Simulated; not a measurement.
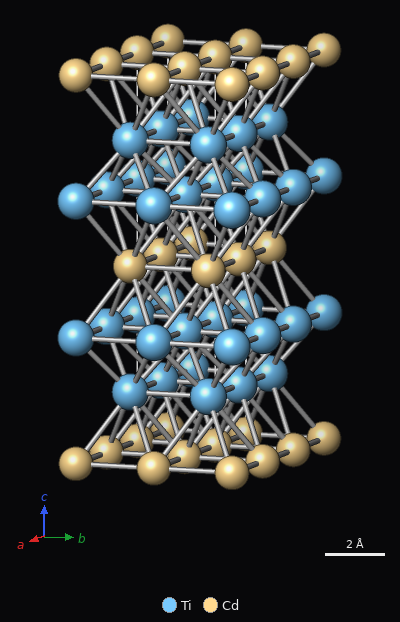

*The input geometry (ball-and-stick view of the cell 2 times as large as that of the calculation, set on its symmetry axes, repeated 3 × 2 × 1, seen slightly off an axis).*

Near neighbours in the crystal (not all of them lie inside the picture): Ti has 4 Cd at 3.11 Å and 8 Ti at 2.84 to 2.87 Å; Cd has 4 Cd at 2.87 Å and 8 Ti at 3.11 Å.

**Single-point calculation, with input and output: Ti2Cd**

- system: Ti2Cd (I4/mmm, 3 atoms in the cell)
- method: DFT LDA, scalar-relativistic, plane waves, PAW, no spin polarisation

The structure derives from an entry of the Crystallography Open Database. Figures and captions count atoms from 1; the log counts them from 0 in places.

Input:
```yaml
crystal:
  lattice:
    - [0.0, -2.865, 0.0]
    - [2.865, 0.0, 0.0]
    - [-1.4325, 1.4325, 6.71]
  atoms:
    - { symbol: Ti, position: [0.324, 0.324, 0.648] }
    - { symbol: Ti, position: [0.676, 0.676, 0.352] }
    - { symbol: Cd, position: [0.0, 0.0, 0.0] }
basis:
  ecutwfc: 420
  fft_grid_basis: typed
kpoints:
  mp_grid: { grid: [12, 12, 12] }
hamiltonian:
  xc: lda
  pseudopotentials: { kind: paw }
scf:
  occupations: { method: gaussian, width: 0.05 }
output:
  forces: true
  stress: true
  eigenvalues: true
  bader: true
  write_density: true
  volumetric_format: npy
```

Run on 1 thread of Arm Neoverse N1, 98 GiB of memory available, shared host.

Launch command:
```bash
dft run input.yaml --threads 1 --pin off --max-ram 2560MiB --backend cpu --events-out ev --progress --plain --runs-dir out
```

Output:
```
Engine: dft, aarch64-unknown-linux-gnu
Pseudopotentials: kind: paw
Pseudopotential: Ti, paw, valence charge 12, recommended cutoff 420 eV (normal), Ti.paw
Pseudopotential: Cd, paw, valence charge 20, recommended cutoff 420 eV (normal), Cd.paw
Functional definition: SPW92
  exchange = slater_x
  correlation = pw_c
Crystal: 3 atoms, lattice volume = 55.077 Å³
Basis set: ecut = 420 eV, 1099 PW (Γ)
Bands: 27, of which v1, the nominal top of the filled ones, is band 22 counted from 1 (21 counted from 0)
Symmetry: 16 space group operations
Space group: I4/mmm (ITA 139), of the structure as read, at distance tolerance 3.8e-5 Å
k-points: 163 of 1728
Non-local potential: Ti, projectors of the file, l = 0: 3, l = 1: 2, l = 2: 3, l = 3: 1
Non-local potential: Cd, projectors of the file, l = 0: 3, l = 1: 2, l = 2: 2, l = 3: 1
PAW form: soft (Blöchl's): semilocal exchange-correlation on the pseudo side does not see the compensation charge
PAW frozen core: Ti, regenerated for the run's functional, and the local potential with it (the file was generated under x = pbe(κ = 0.804, μ = 0.2195149727645171), c = pbe(β = 0.06672455060314922))
PAW frozen core: Cd, regenerated for the run's functional, and the local potential with it (the file was generated under x = pbe(κ = 0.804, μ = 0.2195149727645171), c = pbe(β = 0.06672455060314922))
PAW one-centre angular grid: Ti, 590 points (default); XC on 64 Gauss nodes
PAW one-centre angular grid: Cd, 590 points (default); XC on 64 Gauss nodes
Initial density: superposition of atomic densities (neutral atoms: chi_scale 0, normalization atom), corrected by the library's trained network
Initial wavefunctions: pseudopotential atomic-orbital guess
Functional: x = slater, c = lda
SCF iter   1: F=—  HF=-13018.742459 eV  |F-HF|=—  |Δ(HF+E_count)|=         —  Δρ=9.43e-3  dr2=3.36e-2  ethr=1.77e-3  ⟨swp⟩=3.7  Hψ=14836  notcnv=0
preconditioner: auto → Kerker (q_TF=auto, 2.628 Å⁻¹)  [metal: Δε(μ)=0.002 eV  Ē_g=6.491 eV  σ=0.050 eV  W_gap=0.02  n_scr=20 (ndim 8)  ℏωp=22.4 eV  f_vac=0.000  D(μ)=2.56/eV (n_scr^D=22)]
SCF iter   2: F=—  HF=-13018.735263 eV  |F-HF|=—  |Δ(HF+E_count)|=   7.20e-3  Δρ=3.84e-3  dr2=5.25e-3  ethr=7.64e-5  ⟨swp⟩=2.0  Hψ=8040  notcnv=0  defer=110
SCF iter   3: F=—  HF=-13018.734734 eV  |F-HF|=—  |Δ(HF+E_count)|=   5.29e-4  Δρ=1.19e-3  dr2=6.89e-4  ethr=1.19e-5  ⟨swp⟩=2.0  Hψ=5200  notcnv=0  defer=110
SCF iter   4: F=—  HF=-13018.734736 eV  |F-HF|=—  |Δ(HF+E_count)|=   1.85e-6  Δρ=1.64e-4  dr2=3.16e-5  ethr=1.57e-6  ⟨swp⟩=2.0  Hψ=4994  notcnv=0  defer=110
SCF iter   5: F=—  HF=-13018.734719 eV  |F-HF|=—  |Δ(HF+E_count)|=   1.68e-5  Δρ=5.27e-5  dr2=3.33e-6  ethr=7.19e-8  ⟨swp⟩=2.1  Hψ=5328  notcnv=0  defer=110
SCF iter   6: F=—  HF=-13018.734718 eV  |F-HF|=—  |Δ(HF+E_count)|=   5.80e-7  Δρ=1.88e-5  dr2=2.29e-7  ethr=7.56e-9  ⟨swp⟩=2.0  Hψ=5389  notcnv=0  defer=110
SCF iter   7: F=-13018.734718 eV  HF=-13018.734718 eV  |F-HF|=8.54e-9  |Δ(HF+E_count)|=   5.40e-8  Δρ=4.09e-6  dr2=1.25e-8  ethr=2.27e-10  ⟨swp⟩=6.4  Hψ=16465  notcnv=0
SCF 1 converged in 7 iterations: F = -13018.734718 eV  dr2 = 1.25e-8
  greatest PAW one-centre occupation: 1.000 electrons in one spin orbital (limit 2), on the Cd atom at site 2 (counted from 0), in its partial waves of l = 0
SCF converged after 7 iterations
Free energy (F): -13018.734718 eV
Harris-Foulkes:  -13018.734718 eV  (|F-HF|=8.54e-9)
Internal energy: -13018.731456 eV  (E = F + TS)
E sigma→0 (E₀):  -13018.733087 eV
Entropy (-TS):   -0.003262 eV (-1.087 meV/atom)
Fermi energy:    13.742436 eV
--- Per-component energies (eV) ---
  E_band       = -704.984654
  E_kinetic    = 1048.234912
  E_local      = -4748.375109  (includes V_loc(G=0)·N_el)
  E_nonlocal   = 62.793325
  E_hartree    = 2138.935080
  E_xc         = -369.406162
  E_vxc        = -465.406938  (∫ρ·V_xc dr)
  E_paw        = -5942.542466  (= ΣΔE_a)
  E_vpaw       = -880.100602  (= ΣTr[D̂ρ^β])
  E_aug_tail   = 0.000204  (compensation charges beyond the density's cutoff)
  E_ewald      = -5209.789710
  E_core_change = 1.418469  (= ΣΔE_core)
  E_smearing   = -0.003262  (= −TS)
  E_closure    = -0.000000  (closes the sum)
  Σ components = -13018.734718   (vs F -13018.734718, Δ=0.00e0)
--- Forces (eV/Å), atoms counted from 1 ---
  atom   1  Ti     0.00000000     0.00000000    -0.26793524
  atom   2  Ti    -0.00000000     0.00000000     0.26793524
  atom   3  Cd    -0.00000000    -0.00000000     0.00000000
  max |Σ_I F_I| component: 9.12e-29 eV/Å
--- Stress (GPa, compression-positive) ---
       -8.293509       0.000000      -0.000000
        0.000000      -8.293509       0.000000
       -0.000000       0.000000      -7.990983
  P = ⅓ Tr σ = -8.1927 GPa (-81.927 kbar)
--- Band table (eV; the first three rows and the last of 163) ---
  k-point 0: bands = ["-88.6997", "-49.8091", "-49.8091", "-49.7787", "-42.5325", "-42.4222", "-19.2103", "-18.9022", "-18.9022", "-18.8266", "-18.7516", "-18.7516", "4.1397", "4.5442", "5.5522", "5.5522", "5.8402", "6.1660", "10.1916", "10.5775", "12.3159", "13.0618", "13.7341", "15.1226", "15.1226", "15.6226", "16.3605"]
  k-point 1: bands = ["-88.6997", "-49.8091", "-49.8091", "-49.7787", "-42.5325", "-42.4222", "-19.2102", "-18.9022", "-18.9022", "-18.8268", "-18.7516", "-18.7516", "4.1396", "4.5440", "5.5522", "5.5522", "5.8402", "6.1858", "9.9021", "10.8446", "12.3173", "13.1045", "13.7322", "15.1162", "15.1162", "15.6252", "16.3603"]
  k-point 2: bands = ["-88.6997", "-49.8091", "-49.8091", "-49.7787", "-42.5325", "-42.4222", "-19.2099", "-18.9022", "-18.9022", "-18.8271", "-18.7516", "-18.7516", "4.1396", "4.5434", "5.5523", "5.5523", "5.8402", "6.2431", "9.4900", "11.1853", "12.3213", "13.2317", "13.7269", "15.0990", "15.0990", "15.6339", "16.3597"]
  k-point 162: bands = ["-88.6921", "-49.8633", "-49.8633", "-49.7689", "-42.3771", "-42.3771", "-19.3134", "-19.3134", "-19.0651", "-19.0651", "-18.9254", "-18.9246", "4.3138", "4.8597", "4.8597", "5.5584", "6.3212", "11.6159", "11.7022", "12.5078", "12.5078", "14.3041", "14.3041", "15.8866", "15.9416", "16.8664", "16.8664"]
--- Bader charges: 3 sites ---
  site symbol  charge [e]  shift [e] shared [e]
     0     Ti      0.3453     0.0000     0.3185
     1     Ti      0.3453     0.0000     0.3185
     2     Cd     -0.6367     0.0000    -0.6369
  maxima off the nuclei: 2, with 0.0539 electrons
  on the straight line to a nucleus their density falls by 6.1e-4 of itself; PAW files or a low cutoff
  can make one that falls by little (a run on other files and one at a higher cutoff tell): if they did, read the shared
  charge, to which what the maxima have on the atom's side is counted
  estimated error of the sums over rays = 4.4e-4 e
```

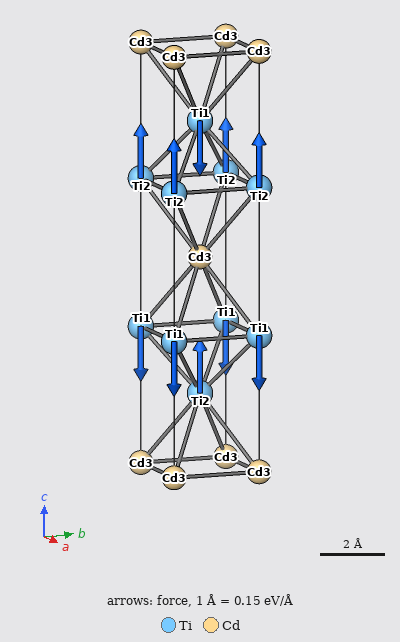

*Forces on the atoms as blue arrows (ball-and-stick view of the cell 2 times as large as that of the calculation, set on its symmetry axes, seen slightly off an axis; atoms are numbered from 1 in the order of the input).*

The largest act on Ti1, Ti2 (0.27 eV/Å). The geometry is not a stationary point of this energy.

Results in brief:

```tsv
quantity	value
outcome	converged
space group (tolerance 0.01 Å)	I4/mmm (139)
electrons treated	44
free energy	−13018.7347 eV
Fermi energy	13.742 eV
gap on the k-point mesh	none (metallic)
pressure	−8.19 GPa
largest force (length of the vector)	0.268 eV/Å
wall time	42 s
peak memory	0.44 GiB
```

Notes:

The cell is under a tension of 8.2 GPa at this level, so it is not at its equilibrium volume.
